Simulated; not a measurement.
Single-point calculation of H$_{2}$Te

- system: H$_{2}$Te
- method: RKS r2SCAN-D4/def2-TZVPPD

The geometry is one partner of a complex, in the basis of both. The input adds 3 ghost centres (basis functions without nuclei or electrons, not drawn) at the places of a partner molecule, so the energy is that in the basis of the pair. The geometry comes from this level: PBE0-D4/def2-TZVP.

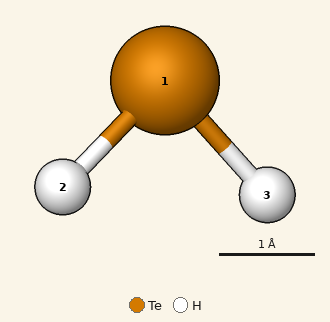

*The input geometry (ball-and-stick view, seen at an oblique angle; atoms are numbered from 1 in the order of the input).*

## The input
```yaml
crystal:
  periodic: [false, false, false]
  atoms:
    - {symbol: Te, position_ang: [-0.638266, 0.130238, 2.019272]}
    - {symbol: H, position_ang: [0.788520, 0.959868, 1.888057]}
    - {symbol: H, position_ang: [0.177023, -1.308489, 1.942191]}
basis:
  gaussian:
    orbitals: "def2-TZVPPD.json"
    ghost_atoms:
      - {symbol: Se, position_ang: [-0.573184, 0.051673, -2.453658]}
      - {symbol: H, position_ang: [-0.647101, 0.092037, -0.981885]}
      - {symbol: H, position_ang: [0.892909, 0.074673, -2.414076]}
hamiltonian: {xc: r2scan, dispersion: d4}
```

Launch command:
```bash
dft run in.yaml --threads 4 --pin off --events-out ev --progress --plain --max-ram 9574MiB
```

## What the program printed
```
Functional definition: r2SCAN
  name "r2SCAN"
  cite "Furness, Kaplan, Ning, Perdew & Sun, J. Phys. Chem. Lett. 11, 8208 (2020) doi:10.1021/acs.jpclett.0c02405"
  cite "Furness, Kaplan, Ning, Perdew & Sun, J. Phys. Chem. Lett. 11, 9248 (2020) doi:10.1021/acs.jpclett.0c03077"
  parent r2scan
  parameter k0 = 0.174
  parameter k1 = 0.065
  parameter a1 = 4.9479
  exchange = r2scan_x(k0 = k0, k1 = k1, a1 = a1)
  correlation = r2scan_c
1086 factors; their error is unknown
mean field evaluation 1: about -7328.1631 eV, gradient 8.7e0 eV
mean field evaluation 2: about -7328.1927 eV, gradient 1.1e1 eV
mean field evaluation 4: about -7328.4078 eV, gradient 6.5e-1 eV
mean field evaluation 8: about -7328.4016 eV, gradient 5.1e-3 eV
mean field -7328.40161416 eV, -269.3137919513 hartree, gradient 5.8e-5 eV, S^2 0.000000; 0 other end points of the search recorded, 0 dependent functions left out
reference -7328.40162911 eV, -269.3137925007 hartree; 13, 13 occupied and 171, 171 virtual orbitals, 1086 factors
Total energy: -7328.40663476 eV, -269.3139764550 hartree
```

## Summary

```tsv
quantity	value
outcome	converged
total energy	−7328.4066 eV
mean-field energy	−7328.4016 eV
dispersion energy	−0.0050 eV
SCF solution under orbital rotations	stable
hardware	4 threads of AMD EPYC, 15 GiB of memory available, shared host
wall time	0.7 s (CPU time 2.1 s)
peak memory	0.4 GiB
```
